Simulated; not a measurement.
# AlSO+ (singlet): correlated methods under varied settings

What do other methods and options give for AlSO+ (singlet) at this geometry, and how long do they take?

Method: the settings change from run to run; program: unnamed code, Gaussian basis.

25 further runs of the same task are left out: 12 for a known fault of the program, 4 that didn't finish, 9 set aside as unsound or not needed. Runs told in other sessions of the task aren't counted.

### Step 1. The system

The geometry is a PBE0/def2-TZVP stationary point (not a proven minimum) of the parent state, kept for this charge and spin.

3 atoms, charge 1, spin multiplicity 1.

Atoms are counted from 1 here; the program's logs count them from 0.

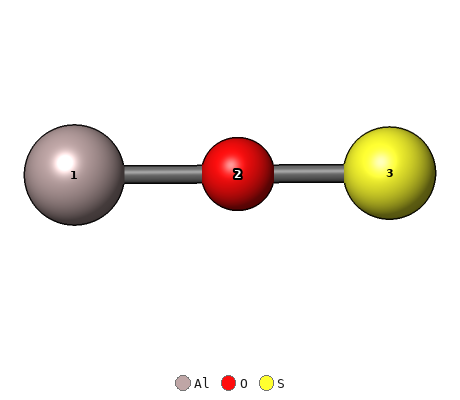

The structure; aluminium light grey, oxygen red, sulfur yellow; atoms are numbered from 1 in the order of the file.

### Step 2. CCSD(T) on RHF/6-31G

in.yaml reads:

```yaml
crystal:
  periodic: [false, false, false]
  atoms:
    - {symbol: Al, position_ang: [0.000000, 0.000000, 1.679600]}
    - {symbol: O, position_ang: [0.000000, 0.000000, -0.041100]}
    - {symbol: S, position_ang: [0.000000, 0.000000, -1.638500]}
basis:
  gaussian: {orbitals: 6-31G}
total_charge: 1
magnetization: {spin_polarized: false}
correlation: {method: ccsd_t, electrons: valence}
accuracy: high
```

Launch:

```bash
> dft run in.yaml --threads 1 --pin off --events-out ev --progress --plain --max-ram 2393MiB
```

Log:

```text
Functional definition: HF
  name "HF"
  cite "Fock, Z. Phys. 61, 126 (1930) doi:10.1007/BF01340294"
  parent pbe
  exchange = exact_x
  correlation = 0
697 factors; integrals over basis functions are off by at most 3.7e-9 eV
mean field evaluation 1: about -19407.5682 eV, gradient 6.1e1 eV
mean field evaluation 2: about -19407.7985 eV, gradient 6.1e1 eV
mean field evaluation 4: about -19416.0632 eV, gradient 2.1e1 eV
mean field evaluation 8: about -19424.3302 eV, gradient 1.2e1 eV
mean field evaluation 16: about -19425.1303 eV, gradient 1.6e-7 eV
mean field evaluation 32: about -19425.1292 eV, gradient 5.5e-1 eV
mean field evaluation 64: about -19419.0189 eV, gradient 1.8e-3 eV
mean field evaluation 96: about -19425.1303 eV, gradient 8.1e-9 eV
mean field evaluation 128: about -19409.3426 eV, gradient 5.3e1 eV
mean field evaluation 160: about -19417.5089 eV, gradient 2.0e1 eV
mean field evaluation 192: about -19409.4260 eV, gradient 5.3e1 eV
mean field evaluation 224: about -19404.4436 eV, gradient 1.5e1 eV
mean field evaluation 256: about -19425.1303 eV, gradient 3.8e-2 eV
mean field evaluation 288: about -19414.9289 eV, gradient 3.6e-4 eV
mean field evaluation 320: about -19410.3843 eV, gradient 6.9e-1 eV
mean field -19425.13029216 eV, -713.8603714107 hartree, gradient 5.4e-8 eV, S^2 0.000000; 6 other end points of the search recorded, 0 dependent functions left out; unrestricted orbitals would lower it
mean field evaluation 352: about -19425.1302 eV, gradient 1.0e-1 eV
determinant -19425.13029216 eV, -713.8603714107 hartree, with singles and doubles -19431.31442981 eV, -714.0876342774 hartree
determinant -19419.01890048 eV, -713.6357819089 hartree, with singles and doubles -19424.75255580 eV, -713.8464898555 hartree
mean field evaluation 384: about -19425.1272 eV, gradient 7.3e-1 eV
mean field evaluation 416: about -19425.1586 eV, gradient 4.9e-1 eV
mean field evaluation 448: about -19423.6237 eV, gradient 1.4e1 eV
mean field evaluation 480: about -19420.4085 eV, gradient 1.8e1 eV
mean field evaluation 512: about -19422.4251 eV, gradient 7.3e0 eV
mean field evaluation 544: about -19426.1795 eV, gradient 1.6e0 eV
mean field evaluation 576: about -19426.3819 eV, gradient 3.7e-1 eV
unrestricted determinant -19426.38526573 eV, -713.9064908388 hartree, S^2 1.0185
11 core orbitals not correlated: weight in the atoms' cores, before any rotation towards them, 1.000 or more for the frozen orbitals, at most 0.000 for the correlated occupied ones
reference -19425.13029216 eV, -713.8603714107 hartree; 7, 7 occupied and 17, 17 virtual orbitals, 697 factors
second order -5.75474805 eV of doubles, -0.00000000 eV of singles
cycle   1  -6.18413854 eV  change   -9.0e-7 eV  update   5.4e-3
cycle   2  -6.18617866 eV  change   -2.0e-3 eV  update   4.8e-3
cycle   3  -6.19039561 eV  change   -4.2e-3 eV  update   4.2e-3
cycle   4  -6.19179306 eV  change   -1.4e-3 eV  update   1.8e-3
cycle   5  -6.19445192 eV  change   -2.7e-3 eV  update   7.0e-4
cycle   6  -6.19489487 eV  change   -4.4e-4 eV  update   2.6e-4
cycle   7  -6.19472414 eV  change    1.7e-4 eV  update   1.3e-4
cycle   8  -6.19451329 eV  change    2.1e-4 eV  update   4.8e-5
cycle   9  -6.19450305 eV  change    1.0e-5 eV  update   1.1e-5
cycle  10  -6.19450077 eV  change    2.3e-6 eV  update   4.5e-6
cycle  11  -6.19450574 eV  change   -5.0e-6 eV  update   1.9e-6
cycle  12  -6.19450633 eV  change   -5.9e-7 eV  update   7.3e-7
cycle  13  -6.19450592 eV  change    4.0e-7 eV  update   2.6e-7
cycle  14  -6.19450599 eV  change   -6.2e-8 eV  update   1.2e-7
cycle  15  -6.19450606 eV  change   -7.6e-8 eV  update   7.1e-8
cycle  16  -6.19450601 eV  change    5.6e-8 eV  update   5.3e-8
cycle  17  -6.19450449 eV  change    1.5e-6 eV  update   6.8e-7
cycle  18  -6.19450453 eV  change   -4.2e-8 eV  update   5.0e-7
cycle  19  -6.19450371 eV  change    8.3e-7 eV  update   4.0e-7
cycle  20  -6.19450322 eV  change    4.9e-7 eV  update   2.6e-7
cycle  21  -6.19450321 eV  change    9.2e-9 eV  update   1.3e-7
cycle  22  -6.19450323 eV  change   -1.8e-8 eV  update   6.0e-8
cycle  23  -6.19450326 eV  change   -2.8e-8 eV  update   3.3e-8
cycle  24  -6.19450326 eV  change   -1.8e-9 eV  update   8.3e-9
cycle  25  -6.19450325 eV  change    3.9e-9 eV  update   3.2e-9
cycle  26  -6.19450325 eV  change   1.2e-10 eV  update   1.5e-9
perturbative correction -0.26048112 eV, -0.0095725045 hartree
Total energy: -19431.58527653 eV, -714.0975877110 hartree
```

It took 3.4 s on 1 thread of INTEL XEON PLATINUM 8581C at 2.10GHz, shared host.

From the report: correlation -6.4550 eV; T1 0.034; largest double amplitude 0.15.

### Step 3. CCSD on RHF/cc-pVDZ

in.yaml, as its differences from that of step 2:

```diff
@@ -7,6 +7,6 @@
 basis:
-  gaussian: {orbitals: 6-31G}
+  gaussian: {orbitals: cc-pVDZ}
 total_charge: 1
 magnetization: {spin_polarized: false}
-correlation: {method: ccsd_t, electrons: valence}
-accuracy: high
+correlation: {method: ccsd, electrons: outside_noble_gas}
+output: {forces: true}
```

Launched as before.

Log:

```text
Functional definition: HF
  name "HF"
  cite "Fock, Z. Phys. 61, 126 (1930) doi:10.1007/BF01340294"
  parent pbe
  exchange = exact_x
  correlation = 0
503 factors; integrals over basis functions are off by at most 1.2e-3 eV
mean field evaluation 1: about -19409.6398 eV, gradient 6.3e1 eV
mean field evaluation 2: about -19409.9568 eV, gradient 6.3e1 eV
mean field evaluation 4: about -19418.0414 eV, gradient 2.5e1 eV
mean field evaluation 8: about -19427.1211 eV, gradient 1.2e1 eV
mean field evaluation 16: about -19427.7951 eV, gradient 1.2e-2 eV
mean field evaluation 32: about -19427.7947 eV, gradient 2.1e-1 eV
mean field evaluation 64: about -19422.0074 eV, gradient 4.8e0 eV
mean field evaluation 96: about -19423.4806 eV, gradient 1.3e1 eV
mean field evaluation 128: about -19414.1712 eV, gradient 1.4e0 eV
mean field evaluation 160: about -19415.6880 eV, gradient 5.6e-2 eV
mean field evaluation 192: about -19427.7950 eV, gradient 5.9e-2 eV
mean field evaluation 224: about -19419.8346 eV, gradient 9.5e0 eV
mean field evaluation 256: about -19414.8743 eV, gradient 1.9e1 eV
mean field -19427.79505745 eV, -713.9582997287 hartree, gradient 6.0e-6 eV, S^2 0.000000; 5 other end points of the search recorded, 0 dependent functions left out; unrestricted orbitals would lower it
mean field evaluation 288: about -19427.7622 eV, gradient 2.3e0 eV
determinant -19427.79505745 eV, -713.9582997287 hartree, with singles and doubles -19437.91670667 eV, -714.3302634768 hartree
determinant -19421.37898275 eV, -713.7225133326 hartree, with singles and doubles -19431.94032485 eV, -714.1106354961 hartree
unrestricted determinant -19429.30068488 eV, -714.0136305164 hartree, S^2 1.0250
11 core orbitals not correlated: weight in the atoms' cores, before any rotation towards them, 1.000 or more for the frozen orbitals, at most 0.000 for the correlated occupied ones
reference -19427.79505745 eV, -713.9582997287 hartree; 7, 7 occupied and 32, 32 virtual orbitals, 503 factors
second order -9.38689707 eV of doubles, -0.00000000 eV of singles
cycle   1  -10.12283484 eV  change   -1.2e-3 eV  update   4.6e-3
cycle   2  -10.12361182 eV  change   -7.8e-4 eV  update   3.7e-3
cycle   3  -10.12522981 eV  change   -1.6e-3 eV  update   3.1e-3
cycle   4  -10.12618966 eV  change   -9.6e-4 eV  update   1.1e-3
cycle   5  -10.12848678 eV  change   -2.3e-3 eV  update   5.8e-4
cycle   6  -10.12884655 eV  change   -3.6e-4 eV  update   1.9e-4
cycle   7  -10.12890438 eV  change   -5.8e-5 eV  update   1.2e-4
cycle   8  -10.12867556 eV  change    2.3e-4 eV  update   4.8e-5
cycle   9  -10.12864282 eV  change    3.3e-5 eV  update   1.1e-5
cycle  10  -10.12864723 eV  change   -4.4e-6 eV  update   4.0e-6
cycle  11  -10.12865191 eV  change   -4.7e-6 eV  update   1.5e-6
cycle  12  -10.12865177 eV  change    1.4e-7 eV  update   3.5e-7
WARN: the results are in doubt because among natural orbitals full CI differs from the method by -0.086 eV
the calculation of the forces begins
Total energy: -19437.92370922 eV, -714.3305208158 hartree
Atom 0 at     0.000000     0.000000     1.679600 Å, force    -0.000000     0.000000     4.495169 eV/Å
Atom 1 at     0.000000     0.000000    -0.041100 Å, force    -0.000000    -0.000000    -6.240549 eV/Å
Atom 2 at     0.000000     0.000000    -1.638500 Å, force     0.000000     0.000000     1.745380 eV/Å
Dipole moment:    -0.000000    -0.000000    -0.201725 e Å
In doubt: among natural orbitals full CI differs from the method by -0.086 eV
```

Wall time 2.7 s (1 thread of INTEL XEON PLATINUM 8581C at 2.10GHz, shared host).

From the report: correlation -10.1287 eV; T1 0.030; largest double amplitude 0.13. Mind the lines of doubt at the end of the log.

### Step 4. MP2 on UHF/cc-pVDZ

in.yaml, as its differences from that of step 3:

```diff
@@ -9,4 +9,5 @@
 total_charge: 1
-magnetization: {spin_polarized: false}
-correlation: {method: ccsd, electrons: outside_noble_gas}
+magnetization: {spin_polarized: true, initial_magnetization: 0}
+correlation: {method: mp2, electrons: all}
+scf: {lower_state_search: full}
 output: {forces: true}
```

Same command.

Log:

```text
Functional definition: HF
  name "HF"
  cite "Fock, Z. Phys. 61, 126 (1930) doi:10.1007/BF01340294"
  parent pbe
  exchange = exact_x
  correlation = 0
503 factors; integrals over basis functions are off by at most 1.2e-3 eV
mean field evaluation 1: about -19409.9591 eV, gradient 4.4e1 eV
mean field evaluation 2: about -19409.9726 eV, gradient 4.4e1 eV
mean field evaluation 4: about -19418.1120 eV, gradient 1.8e1 eV
mean field evaluation 8: about -19427.1668 eV, gradient 8.3e0 eV
mean field evaluation 16: about -19427.7951 eV, gradient 1.1e-4 eV
mean field evaluation 32: about -19427.7980 eV, gradient 5.1e-1 eV
mean field evaluation 64: about -19421.3790 eV, gradient 3.6e-2 eV
mean field evaluation 96: about -19427.8029 eV, gradient 8.4e-2 eV
mean field evaluation 128: about -19428.9860 eV, gradient 1.7e-6 eV
mean field evaluation 160: about -19428.3667 eV, gradient 4.3e0 eV
mean field evaluation 192: about -19421.6966 eV, gradient 1.5e0 eV
mean field evaluation 224: about -19349.3352 eV, gradient 9.7e1 eV
mean field evaluation 256: about -19424.9942 eV, gradient 5.6e-1 eV
mean field evaluation 288: about -19426.5206 eV, gradient 7.3e0 eV
mean field -19429.30068488 eV, -714.0136305164 hartree, gradient 5.1e-7 eV, S^2 1.024980; 19 other end points of the search recorded, 0 dependent functions left out
reference -19429.30068488 eV, -714.0136305164 hartree; 18, 18 occupied and 32, 32 virtual orbitals, 503 factors
second order -9.06569385 eV of doubles, -0.00000000 eV of singles
the calculation of the forces begins
Total energy: -19438.36637873 eV, -714.3467886203 hartree
Atom 0 at     0.000000     0.000000     1.679600 Å, force    -0.000000     0.000000     4.445074 eV/Å
Atom 1 at     0.000000     0.000000    -0.041100 Å, force     0.000000    -0.000000    -6.262305 eV/Å
Atom 2 at     0.000000     0.000000    -1.638500 Å, force    -0.000000     0.000000     1.817232 eV/Å
Dipole moment:    -0.000000     0.000000    -0.217112 e Å
```

Run time: 5.5 s. Hardware: 1 thread of INTEL XEON PLATINUM 8581C at 2.10GHz, shared host.

From the report: ⟨S²⟩ of the determinant 1.025 (pure singlet: 0.00). The determinant of MP2 (⟨S²⟩ 1.02) is far from a pure spin state, so its energy mixes those of several spin states; that is harmless only where they are near-degenerate.

### Step 5. MP2 on UHF/cc-pVDZ

in.yaml, as its differences from that of step 4:

```diff
@@ -10,4 +10,3 @@
 magnetization: {spin_polarized: true, initial_magnetization: 0}
-correlation: {method: mp2, electrons: all}
-scf: {lower_state_search: full}
+correlation: {method: mp2, electrons: outside_noble_gas}
 output: {forces: true}
```

Launched as before.

Log:

```text
Functional definition: HF
  name "HF"
  cite "Fock, Z. Phys. 61, 126 (1930) doi:10.1007/BF01340294"
  parent pbe
  exchange = exact_x
  correlation = 0
503 factors; integrals over basis functions are off by at most 1.2e-3 eV
mean field evaluation 1: about -19409.9591 eV, gradient 4.4e1 eV
mean field evaluation 2: about -19409.9726 eV, gradient 4.4e1 eV
mean field evaluation 4: about -19418.1120 eV, gradient 1.8e1 eV
mean field evaluation 8: about -19427.1668 eV, gradient 8.3e0 eV
mean field evaluation 16: about -19427.7951 eV, gradient 1.1e-4 eV
mean field evaluation 32: about -19427.7980 eV, gradient 5.1e-1 eV
mean field evaluation 64: about -19421.3790 eV, gradient 3.6e-2 eV
mean field evaluation 96: about -19427.8029 eV, gradient 8.4e-2 eV
mean field evaluation 128: about -19428.9860 eV, gradient 1.7e-6 eV
mean field evaluation 160: about -19428.3667 eV, gradient 4.3e0 eV
mean field evaluation 192: about -19421.6966 eV, gradient 1.5e0 eV
mean field evaluation 224: about -19349.3352 eV, gradient 9.7e1 eV
mean field -19429.30068488 eV, -714.0136305164 hartree, gradient 5.1e-7 eV, S^2 1.024980; 16 other end points of the search recorded, 0 dependent functions left out
11 core orbitals not correlated: weight in the atoms' cores, before any rotation towards them, 1.000 or more for the frozen orbitals, at most 0.000 for the correlated occupied ones
reference -19429.30068488 eV, -714.0136305164 hartree; 7, 7 occupied and 32, 32 virtual orbitals, 503 factors
second order -8.67952661 eV of doubles, -0.00000000 eV of singles
the calculation of the forces begins
Total energy: -19437.98021149 eV, -714.3325972362 hartree
Atom 0 at     0.000000     0.000000     1.679600 Å, force    -0.000000     0.000000     4.441973 eV/Å
Atom 1 at     0.000000     0.000000    -0.041100 Å, force     0.000000    -0.000000    -6.194159 eV/Å
Atom 2 at     0.000000     0.000000    -1.638500 Å, force    -0.000000     0.000000     1.752186 eV/Å
Dipole moment:    -0.000000     0.000000    -0.218428 e Å
```

Wall time 4.3 s (1 thread of INTEL XEON PLATINUM 8581C at 2.10GHz, shared host).

From the report: ⟨S²⟩ of the determinant 1.025 (pure singlet: 0.00). The determinant of MP2 (⟨S²⟩ 1.02) is far from a pure spin state, so its energy mixes those of several spin states; that is harmless only where they are near-degenerate.

### Step 6. NEVPT2(14,8)/cc-pVDZ

in.yaml reads:

```yaml
crystal:
  periodic: [false, false, false]
  atoms:
    - {symbol: Al, position_ang: [0.000000, 0.000000, 1.679600]}
    - {symbol: O, position_ang: [0.000000, 0.000000, -0.041100]}
    - {symbol: S, position_ang: [0.000000, 0.000000, -1.638500]}
basis:
  gaussian: {orbitals: cc-pVDZ, fitting: {mean_field: def2-universal-jkfit}, point_charges: [{charge: -1.00, position_ang: [4.926, -0.969, 0.082]}]}
total_charge: 1
correlation: {method: sc_nevpt2, electrons: outside_noble_gas, active_space: {window: {electrons: 14, orbitals: 8}, states: [{multiplicity: 1, weights: [1, 1, 1, 0.5]}]}}
accuracy: high
scf: {lower_state_search: full}
```

Same command.

Log:

```text
Functional definition: HF
  name "HF"
  cite "Fock, Z. Phys. 61, 126 (1930) doi:10.1007/BF01340294"
  parent pbe
  exchange = exact_x
  correlation = 0
333 factors; integrals over basis functions are off by at most 8.9e-2 eV
mean field evaluation 1: about -19412.6030 eV, gradient 6.2e1 eV
mean field evaluation 2: about -19351.7885 eV, gradient 1.4e2 eV
mean field evaluation 4: about -19421.0687 eV, gradient 4.7e1 eV
mean field evaluation 8: about -19430.6112 eV, gradient 1.7e0 eV
mean field evaluation 16: about -19430.6166 eV, gradient 5.7e-1 eV
mean field evaluation 32: about -19430.6300 eV, gradient 8.1e-2 eV
mean field evaluation 64: about -19430.6301 eV, gradient 3.0e-2 eV
mean field -19430.63016371 eV, -714.0624879623 hartree, gradient 1.9e-8 eV, S^2 0.000000; 7 other end points of the search recorded, 0 dependent functions left out; unrestricted orbitals would lower it
reference -19430.63016371 eV, -714.0624879623 hartree; 18, 18 occupied and 32, 32 virtual orbitals, 333 factors
state -19431.44420576 eV, -714.0924034556 hartree
state -19431.43580893 eV, -714.0920948779 hartree
state -19430.98265767 eV, -714.0754418763 hartree
state -19430.07124120 eV, -714.0419479387 hartree
state -19431.44420576 eV, -714.0924034556 hartree; corrected -19439.36230382 eV, -714.3833881924 hartree
state -19431.43580893 eV, -714.0920948779 hartree; corrected -19439.35775066 eV, -714.3832208667 hartree
state -19430.98265767 eV, -714.0754418763 hartree; corrected -19438.70778237 eV, -714.3593349726 hartree
state -19430.07124120 eV, -714.0419479387 hartree; corrected -19438.82360437 eV, -714.3635913528 hartree
Total energy: -19439.09703972 eV, -714.3736399166 hartree
```

Wall time 1.4 s (1 thread of INTEL XEON PLATINUM 8581C at 2.10GHz, shared host).

From the report: 64 determinants; active occupations (of the averaged states) 2.00, 2.00, 1.99, 1.96, 1.96, 1.86, 1.18, 1.05.

### Step 7. HF/cc-pVDZ

in.yaml reads:

```yaml
crystal:
  periodic: [false, false, false]
  atoms:
    - {symbol: Al, position_ang: [0.000000, 0.000000, 1.679600]}
    - {symbol: O, position_ang: [0.000000, 0.000000, -0.041100]}
    - {symbol: S, position_ang: [0.000000, 0.000000, -1.638500]}
basis:
  gaussian: {orbitals: cc-pVDZ}
total_charge: 1
magnetization: {spin_polarized: false}
hamiltonian: {xc: hf}
output: {orbitals: {seedname: orbitals}}
```

Launched as before.

Log:

```text
Functional definition: HF
  name "HF"
  cite "Fock, Z. Phys. 61, 126 (1930) doi:10.1007/BF01340294"
  parent pbe
  exchange = exact_x
  correlation = 0
503 factors; integrals over basis functions are off by at most 1.2e-3 eV
mean field evaluation 1: about -19409.6398 eV, gradient 6.3e1 eV
mean field evaluation 2: about -19409.9568 eV, gradient 6.3e1 eV
mean field evaluation 4: about -19418.0414 eV, gradient 2.5e1 eV
mean field evaluation 8: about -19427.1211 eV, gradient 1.2e1 eV
mean field evaluation 16: about -19427.7951 eV, gradient 1.2e-2 eV
mean field evaluation 32: about -19421.3789 eV, gradient 4.4e-2 eV
mean field evaluation 64: about -19413.1235 eV, gradient 1.4e1 eV
mean field evaluation 96: about -19427.7951 eV, gradient 2.1e-5 eV
mean field -19427.79505745 eV, -713.9582997287 hartree, gradient 2.1e-5 eV, S^2 0.000000; 2 other end points of the search recorded, 0 dependent functions left out
reference -19427.79505745 eV, -713.9582997287 hartree; 18, 18 occupied and 32, 32 virtual orbitals, 503 factors
Total energy: -19427.79505745 eV, -713.9582997287 hartree
```

Run time: 0.66 s. Hardware: 1 thread of INTEL XEON PLATINUM 8581C at 2.10GHz, shared host.

(Part 1 of 2 ends here.)

Hardware for the timed runs behind this: one thread of Intel Xeon Platinum 8581C. The machines were shared with other jobs. The program was a development build.
